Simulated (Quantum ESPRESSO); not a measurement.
## Band-structure run of TeO2 (part 1 of 2)

- system: TeO2 (P4₁2₁2, 12 atoms in the cell)
- method: Kohn-Sham DFT of a periodic cell, PBEsol, GBRV 1.5 PBEsol, no spin polarisation (Quantum ESPRESSO 7.5)

The structure derives from an entry of the Crystallography Open Database.

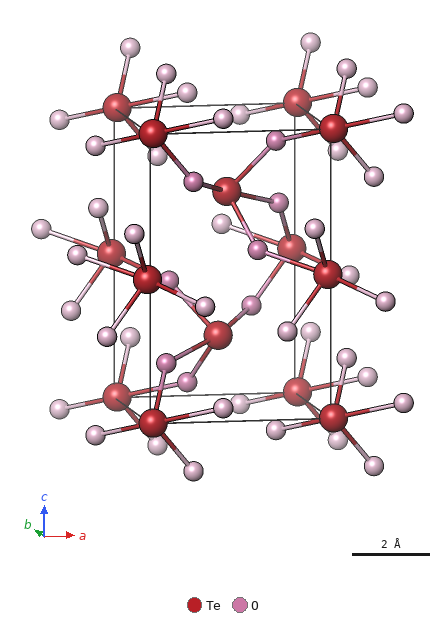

Figure 1. The structure (ball-and-stick view of the cell of the calculation, seen slightly off an axis; neighbours outside the cell are drawn fainter). An atom can appear more than once, as a periodic image. Near neighbours in the periodic cell (some may lie outside the picture): Te has 4 O at 1.92 to 2.09 Å; O has 2 Te at 1.92 to 2.09 Å.

## Results in brief

| quantity | value |
| --- | --- |
| outcome | converged |
| space group (tolerance 0.01 Å) | P4₁2₁2 (92) |
| electrons treated | 72 |
| free energy | −4940.3368 eV |
| Fermi energy | 7.468 eV |
| gap on the k-point mesh | 2.81 eV |
| gap on the band path | 2.72 eV |
| pressure | 7.95 GPa |
| largest force (length of the vector) | 1.135 eV/Å |
| hardware | 2 threads of Intel Xeon @ 2.50GHz (Skylake/Cascade Lake), 16 GiB of memory available, shared host |
| wall time | 4.3 min (CPU time 8.6 min) |
| peak memory | 0.62 GiB |

## Remarks

The cell is under a pressure of 7.9 GPa at this level, so it is not at its equilibrium volume.

## Input file
```
&CONTROL
  calculation = 'scf'
  prefix = 'pwscf'
  outdir = './tmp'
  pseudo_dir = './pseudo'
  tprnfor = .true.
  tstress = .true.
  disk_io = 'low'
/
&SYSTEM
  ibrav = 0
  celldm(1) = 8
  nat = 12
  ntyp = 2
  ecutwfc = 45
  ecutrho = 360
  nbnd = 48
  occupations = 'smearing'
  smearing = 'fd'
  degauss = 0.00367493
/
&ELECTRONS
  conv_thr = 2.4d-09
  electron_maxstep = 120
  mixing_beta = 0.5
/
ATOMIC_SPECIES
Te   127.6000 te_pbesol_v1.uspp.F.UPF
O     15.9990 o_pbesol_v1.2.uspp.F.UPF
CELL_PARAMETERS alat
  1.1328908117131   0.0000000000000   0.0000000000000
  0.0000000000000   1.1328908117131   0.0000000000000
  0.0000000000000   0.0000000000000   1.8013814282995
ATOMIC_POSITIONS crystal
Te     0.5200000000    0.4800000000    0.7500000000
Te     0.9800000000    0.9800000000    0.5000000000
Te     0.4800000000    0.5200000000    0.2500000000
Te     0.0200000000    0.0200000000    0.0000000000
O      0.2680000000    0.1420000000    0.8180000000
O      0.3580000000    0.7680000000    0.0680000000
O      0.7320000000    0.8580000000    0.3180000000
O      0.6420000000    0.2320000000    0.5680000000
O      0.7680000000    0.3580000000    0.9320000000
O      0.8580000000    0.7320000000    0.6820000000
O      0.2320000000    0.6420000000    0.4320000000
O      0.1420000000    0.2680000000    0.1820000000
K_POINTS automatic
6 6 4 0 0 0
```

## File bands.in
```
&CONTROL
  calculation = 'bands'
  prefix = 'pwscf'
  outdir = './tmp'
  pseudo_dir = './pseudo'
  disk_io = 'low'
  verbosity = 'high'
/
&SYSTEM
  ibrav = 0
  celldm(1) = 8
  nat = 12
  ntyp = 2
  ecutwfc = 45
  ecutrho = 360
  nbnd = 48
  occupations = 'smearing'
  smearing = 'fd'
  degauss = 0.00367493
/
&ELECTRONS
  conv_thr = 1d-08
  electron_maxstep = 120
  mixing_beta = 0.5
  diago_full_acc = .true.
  startingwfc = 'random'
/
ATOMIC_SPECIES
Te   127.6000 te_pbesol_v1.uspp.F.UPF
O     15.9990 o_pbesol_v1.2.uspp.F.UPF
CELL_PARAMETERS alat
  1.1328908117131   0.0000000000000   0.0000000000000
  0.0000000000000   1.1328908117131   0.0000000000000
  0.0000000000000   0.0000000000000   1.8013814282995
ATOMIC_POSITIONS crystal
Te     0.5200000000    0.4800000000    0.7500000000
Te     0.9800000000    0.9800000000    0.5000000000
Te     0.4800000000    0.5200000000    0.2500000000
Te     0.0200000000    0.0200000000    0.0000000000
O      0.2680000000    0.1420000000    0.8180000000
O      0.3580000000    0.7680000000    0.0680000000
O      0.7320000000    0.8580000000    0.3180000000
O      0.6420000000    0.2320000000    0.5680000000
O      0.7680000000    0.3580000000    0.9320000000
O      0.8580000000    0.7320000000    0.6820000000
O      0.2320000000    0.6420000000    0.4320000000
O      0.1420000000    0.2680000000    0.1820000000
K_POINTS crystal
60
 0.0000000000  0.0000000000  0.0000000000 1
 0.0000000000  0.0833333333  0.0000000000 1
 0.0000000000  0.1666666667  0.0000000000 1
 0.0000000000  0.2500000000  0.0000000000 1
 0.0000000000  0.3333333333  0.0000000000 1
 0.0000000000  0.4166666667  0.0000000000 1
 0.0000000000  0.5000000000  0.0000000000 1
 0.0833333333  0.5000000000  0.0000000000 1
 0.1666666667  0.5000000000  0.0000000000 1
 0.2500000000  0.5000000000  0.0000000000 1
 0.3333333333  0.5000000000  0.0000000000 1
 0.4166666667  0.5000000000  0.0000000000 1
 0.5000000000  0.5000000000  0.0000000000 1
 0.4444444444  0.4444444444  0.0000000000 1
 0.3888888889  0.3888888889  0.0000000000 1
 0.3333333333  0.3333333333  0.0000000000 1
 0.2777777778  0.2777777778  0.0000000000 1
 0.2222222222  0.2222222222  0.0000000000 1
 0.1666666667  0.1666666667  0.0000000000 1
 0.1111111111  0.1111111111  0.0000000000 1
 0.0555555556  0.0555555556  0.0000000000 1
 0.0000000000  0.0000000000  0.0000000000 1
 0.0000000000  0.0000000000  0.1250000000 1
 0.0000000000  0.0000000000  0.2500000000 1
 0.0000000000  0.0000000000  0.3750000000 1
 0.0000000000  0.0000000000  0.5000000000 1
 0.0000000000  0.0833333333  0.5000000000 1
 0.0000000000  0.1666666667  0.5000000000 1
 0.0000000000  0.2500000000  0.5000000000 1
 0.0000000000  0.3333333333  0.5000000000 1
 0.0000000000  0.4166666667  0.5000000000 1
 0.0000000000  0.5000000000  0.5000000000 1
 0.0714285714  0.5000000000  0.5000000000 1
 0.1428571429  0.5000000000  0.5000000000 1
 0.2142857143  0.5000000000  0.5000000000 1
 0.2857142857  0.5000000000  0.5000000000 1
 0.3571428571  0.5000000000  0.5000000000 1
 0.4285714286  0.5000000000  0.5000000000 1
 0.5000000000  0.5000000000  0.5000000000 1
 0.4545454545  0.4545454545  0.5000000000 1
 0.4090909091  0.4090909091  0.5000000000 1
 0.3636363636  0.3636363636  0.5000000000 1
 0.3181818182  0.3181818182  0.5000000000 1
 0.2727272727  0.2727272727  0.5000000000 1
 0.2272727273  0.2272727273  0.5000000000 1
 0.1818181818  0.1818181818  0.5000000000 1
 0.1363636364  0.1363636364  0.5000000000 1
 0.0909090909  0.0909090909  0.5000000000 1
 0.0454545455  0.0454545455  0.5000000000 1
 0.0000000000  0.0000000000  0.5000000000 1
 0.0000000000  0.5000000000  0.0000000000 1
 0.0000000000  0.5000000000  0.1250000000 1
 0.0000000000  0.5000000000  0.2500000000 1
 0.0000000000  0.5000000000  0.3750000000 1
 0.0000000000  0.5000000000  0.5000000000 1
 0.5000000000  0.5000000000  0.0000000000 1
 0.5000000000  0.5000000000  0.1250000000 1
 0.5000000000  0.5000000000  0.2500000000 1
 0.5000000000  0.5000000000  0.3750000000 1
 0.5000000000  0.5000000000  0.5000000000 1
```

Launched with:
```bash
OMP_NUM_THREADS=1 mpirun -n 2 pw.x -nk 2 -in pw.in > pw.out
OMP_NUM_THREADS=1 mpirun -n 2 pw.x -nk 2 -in bands.in > bands.out
```

## Log
```
This program is part of the open-source Quantum ESPRESSO suite
     for quantum simulation of materials; please cite
         "P. Giannozzi et al., J. Phys.:Condens. Matter 21 395502 (2009);
         "P. Giannozzi et al., J. Phys.:Condens. Matter 29 465901 (2017);
         "P. Giannozzi et al., J. Chem. Phys. 152 154105 (2020);
          URL
     in publications or presentations arising from this work. More details at

     Message from routine setup:
     using ibrav=0 with symmetry is DISCOURAGED, use correct ibrav instead

     K-points division:     npool     =       2
     Subspace diagonalization in iterative solution of the eigenvalue problem:
     a serial algorithm will be used

     G-vector sticks info
     --------------------
     sticks:   dense  smooth     PW     G-vecs:    dense   smooth      PW
     Sum        2361    1185    349               136527    48365    7613

     Using Slab Decomposition

     bravais-lattice index     =            0
     lattice parameter (alat)  =       8.0000  a.u.
     unit-cell volume          =    1183.7275 (a.u.)^3
     number of atoms/cell      =           12
     number of atomic types    =            2
     number of electrons       =        72.00
     number of Kohn-Sham states=           48
     kinetic-energy cutoff     =      45.0000  Ry
     charge density cutoff     =     360.0000  Ry
     scf convergence threshold =      2.4E-09
     mixing beta               =       0.5000
     number of iterations used =            8  plain     mixing
     Exchange-correlation= SLA  PW   PSX  PSC
                           (   1   4  10   8   0   0   0)

     celldm(1)=   8.000000  celldm(2)=   0.000000  celldm(3)=   0.000000
     celldm(4)=   0.000000  celldm(5)=   0.000000  celldm(6)=   0.000000

     crystal axes: (cart. coord. in units of alat)
               a(1) = (   1.132891   0.000000   0.000000 )
               a(2) = (   0.000000   1.132891   0.000000 )
               a(3) = (   0.000000   0.000000   1.801381 )

     reciprocal axes: (cart. coord. in units 2 pi/alat)
               b(1) = (  0.882698  0.000000  0.000000 )
               b(2) = (  0.000000  0.882698  0.000000 )
               b(3) = (  0.000000  0.000000  0.555130 )

     PseudoPot. # 1 for Te read from file:
     te_pbesol_v1.uspp.F.UPF
     Pseudo is Ultrasoft + core correction, Zval =  6.0
     Generated by new atomic code, or converted to UPF format
     Using radial grid of  891 points,  5 beta functions with:
                l(1) =   0
                l(2) =   0
                l(3) =   1
                l(4) =   1
                l(5) =   2
     Q(r) pseudized with  6 coefficients,  rinner =    1.800   1.800   1.800
                                                       1.800   1.800

     PseudoPot. # 2 for O  read from file:
     o_pbesol_v1.2.uspp.F.UPF
     Pseudo is Ultrasoft + core correction, Zval =  6.0
     Generated by new atomic code, or converted to UPF format
     Using radial grid of  737 points,  5 beta functions with:
                l(1) =   0
                l(2) =   0
                l(3) =   1
                l(4) =   1
                l(5) =   2
     Q(r) pseudized with  8 coefficients,  rinner =    0.900   0.900   0.900
                                                       0.900   0.900

     atomic species   valence    mass     pseudopotential
     Te                6.00   127.60000     Te( 1.00)
     O                 6.00    15.99900     O ( 1.00)

      8 Sym. Ops. (no inversion) found ( 6 have fractional translation)

   Cartesian axes

     site n.     atom                  positions (alat units)
         1        Te     tau(   1) = (   0.5891032   0.5437876   1.3510361  )
         2        Te     tau(   2) = (   1.1102330   1.1102330   0.9006907  )
         3        Te     tau(   3) = (   0.5437876   0.5891032   0.4503454  )
         4        Te     tau(   4) = (   0.0226578   0.0226578   0.0000000  )
         5        O      tau(   5) = (   0.3036147   0.1608705   1.4735300  )
         6        O      tau(   6) = (   0.4055749   0.8700601   0.1224939  )
         7        O      tau(   7) = (   0.8292761   0.9720203   0.5728393  )
         8        O      tau(   8) = (   0.7273159   0.2628307   1.0231847  )
         9        O      tau(   9) = (   0.8700601   0.4055749   1.6788875  )
        10        O      tau(  10) = (   0.9720203   0.8292761   1.2285421  )
        11        O      tau(  11) = (   0.2628307   0.7273159   0.7781968  )
        12        O      tau(  12) = (   0.1608705   0.3036147   0.3278514  )

     number of k points=    30  Fermi-Dirac smearing, width (Ry)=  0.0037
                       cart. coord. in units 2pi/alat
        k(    1) = (   0.0000000   0.0000000   0.0000000), wk =   0.0138889
        k(    2) = (   0.0000000   0.0000000   0.1387824), wk =   0.0277778
        k(    3) = (   0.0000000   0.0000000  -0.2775648), wk =   0.0138889
        k(    4) = (   0.0000000   0.1471163   0.0000000), wk =   0.0555556
        k(    5) = (   0.0000000   0.1471163   0.1387824), wk =   0.1111111
        k(    6) = (   0.0000000   0.1471163  -0.2775648), wk =   0.0555556
        k(    7) = (   0.0000000   0.2942325   0.0000000), wk =   0.0555556
        k(    8) = (   0.0000000   0.2942325   0.1387824), wk =   0.1111111
        k(    9) = (   0.0000000   0.2942325  -0.2775648), wk =   0.0555556
        k(   10) = (   0.0000000  -0.4413488   0.0000000), wk =   0.0277778
        k(   11) = (   0.0000000  -0.4413488   0.1387824), wk =   0.0555556
        k(   12) = (   0.0000000  -0.4413488  -0.2775648), wk =   0.0277778
        k(   13) = (   0.1471163   0.1471163   0.0000000), wk =   0.0555556
        k(   14) = (   0.1471163   0.1471163   0.1387824), wk =   0.1111111
        k(   15) = (   0.1471163   0.1471163  -0.2775648), wk =   0.0555556
        k(   16) = (   0.1471163   0.2942325   0.0000000), wk =   0.1111111
        k(   17) = (   0.1471163   0.2942325   0.1387824), wk =   0.2222222
        k(   18) = (   0.1471163   0.2942325  -0.2775648), wk =   0.1111111
        k(   19) = (   0.1471163  -0.4413488   0.0000000), wk =   0.0555556
        k(   20) = (   0.1471163  -0.4413488   0.1387824), wk =   0.1111111
        k(   21) = (   0.1471163  -0.4413488  -0.2775648), wk =   0.0555556
        k(   22) = (   0.2942325   0.2942325   0.0000000), wk =   0.0555556
        k(   23) = (   0.2942325   0.2942325   0.1387824), wk =   0.1111111
        k(   24) = (   0.2942325   0.2942325  -0.2775648), wk =   0.0555556
        k(   25) = (   0.2942325  -0.4413488   0.0000000), wk =   0.0555556
        k(   26) = (   0.2942325  -0.4413488   0.1387824), wk =   0.1111111
        k(   27) = (   0.2942325  -0.4413488  -0.2775648), wk =   0.0555556
        k(   28) = (  -0.4413488  -0.4413488   0.0000000), wk =   0.0138889
        k(   29) = (  -0.4413488  -0.4413488   0.1387824), wk =   0.0277778
        k(   30) = (  -0.4413488  -0.4413488  -0.2775648), wk =   0.0138889

     Dense  grid:   136527 G-vectors     FFT dimensions: (  60,  60,  96)

     Smooth grid:    48365 G-vectors     FFT dimensions: (  40,  40,  64)

     Initial potential from superposition of free atoms

     starting charge      71.9992, renormalised to      72.0000
     Starting wfcs are   48 randomized atomic wfcs

     Self-consistent Calculation

     iteration #  1     ecut=    45.00 Ry     beta= 0.50
     Davidson diagonalization with overlap
     ethr =  1.00E-02,  avg # of iterations =  2.1

     total energy              =    -361.65764407 Ry
     estimated scf accuracy    <       4.00414236 Ry

     iteration #  2     ecut=    45.00 Ry     beta= 0.50
     Davidson diagonalization with overlap
     ethr =  5.56E-03,  avg # of iterations =  2.0

     total energy              =    -362.83835329 Ry
     estimated scf accuracy    <       1.56396810 Ry

     iteration #  3     ecut=    45.00 Ry     beta= 0.50
     Davidson diagonalization with overlap
     ethr =  2.17E-03,  avg # of iterations =  2.0

     total energy              =    -363.10292837 Ry
     estimated scf accuracy    <       0.02707599 Ry

     iteration #  4     ecut=    45.00 Ry     beta= 0.50
     Davidson diagonalization with overlap
     ethr =  3.76E-05,  avg # of iterations =  2.5

     total energy              =    -363.10778110 Ry
     estimated scf accuracy    <       0.00245777 Ry

     iteration #  5     ecut=    45.00 Ry     beta= 0.50
     Davidson diagonalization with overlap
     ethr =  3.41E-06,  avg # of iterations =  4.1

     total energy              =    -363.10800347 Ry
     estimated scf accuracy    <       0.00017100 Ry

     iteration #  6     ecut=    45.00 Ry     beta= 0.50
     Davidson diagonalization with overlap
     ethr =  2.37E-07,  avg # of iterations =  3.1

     total energy              =    -363.10805298 Ry
     estimated scf accuracy    <       0.00002295 Ry

     iteration #  7     ecut=    45.00 Ry     beta= 0.50
     Davidson diagonalization with overlap
     ethr =  3.19E-08,  avg # of iterations =  3.0

     total energy              =    -363.10805650 Ry
     estimated scf accuracy    <       0.00000063 Ry

     iteration #  8     ecut=    45.00 Ry     beta= 0.50
     Davidson diagonalization with overlap
     ethr =  8.80E-10,  avg # of iterations =  3.5

     total energy              =    -363.10805682 Ry
     estimated scf accuracy    <       0.00000020 Ry

     iteration #  9     ecut=    45.00 Ry     beta= 0.50
     Davidson diagonalization with overlap
     ethr =  2.78E-10,  avg # of iterations =  2.0

     total energy              =    -363.10805687 Ry
     estimated scf accuracy    <       0.00000002 Ry

     iteration # 10     ecut=    45.00 Ry     beta= 0.50
     Davidson diagonalization with overlap
     ethr =  3.17E-11,  avg # of iterations =  2.0

     End of self-consistent calculation

          k = 0.0000 0.0000 0.0000 (  6091 PWs)   bands (ev):

   -13.8304 -12.6948 -12.6948 -11.3364 -11.1975 -11.1870 -11.1870 -11.0455
    -6.3043  -4.4680  -4.4680  -0.9009  -0.6093   0.2745   0.6506   0.6506
     1.3405   1.6057   1.6879   1.6879   2.8695   2.9093   2.9093   2.9278
     3.6082   3.8202   3.8202   4.0559   4.7573   4.7918   4.7918   4.8359
     5.2044   5.2044   5.4304   5.4950   8.9472  10.1356  10.3980  10.3980
    10.9339  10.9339  11.3634  12.4322  12.8539  12.8539  13.6825  13.9098

          k = 0.0000 0.0000 0.1388 (  6043 PWs)   bands (ev):

   -13.7489 -13.1468 -12.2153 -11.4030 -11.3326 -11.2700 -11.0760 -10.9726
    -6.2055  -5.2997  -3.4386  -1.2144  -0.7899   0.0367   0.5144   1.0559
     1.5470   1.5586   1.7811   2.1159   2.5365   2.7197   3.0019   3.0808
     3.3477   3.3514   3.9851   4.0563   4.2635   4.5737   5.1241   5.1953
     5.3136   5.3471   5.5074   5.6284   9.1152  10.1041  10.2948  10.3263
    10.7375  11.0868  11.4596  12.2367  12.4819  13.0113  13.4249  14.2342

          k = 0.0000 0.0000-0.2776 (  6078 PWs)   bands (ev):

   -13.5127 -13.5127 -11.7692 -11.7692 -11.3151 -11.3151 -10.9815 -10.9815
    -5.8821  -5.8821  -2.3008  -2.3008  -0.4665  -0.4665   0.8146   0.8146
     1.9648   1.9648   2.0762   2.0762   2.3598   2.3598   2.8629   2.8629
     3.4186   3.4186   3.7426   3.7426   4.4225   4.4225   5.1965   5.1965
     5.5623   5.5623   5.6309   5.6309   9.6034   9.6034  10.4233  10.4233
    10.6244  10.6244  12.1863  12.1863  12.2716  12.2716  14.0098  14.0098

          k = 0.0000 0.1471 0.0000 (  6055 PWs)   bands (ev):

   -13.7481 -12.7309 -12.6206 -11.4986 -11.3450 -11.3414 -11.0512 -10.9118
    -6.1389  -4.5796  -4.3062  -1.1446  -0.8631  -0.0737   0.6453   0.7749
     1.2628   1.5320   1.8707   1.9271   2.8107   2.8126   3.1399   3.3018
     3.4922   3.5522   3.9986   4.1938   4.6220   4.6579   4.9635   5.0288
     5.2167   5.2333   5.4327   5.7071   8.9349   9.8646  10.2125  10.4832
    11.0521  11.1312  11.4481  12.2984  12.6299  13.0309  13.5846  13.7430

          k = 0.0000 0.1471 0.1388 (  6040 PWs)   bands (ev):
```
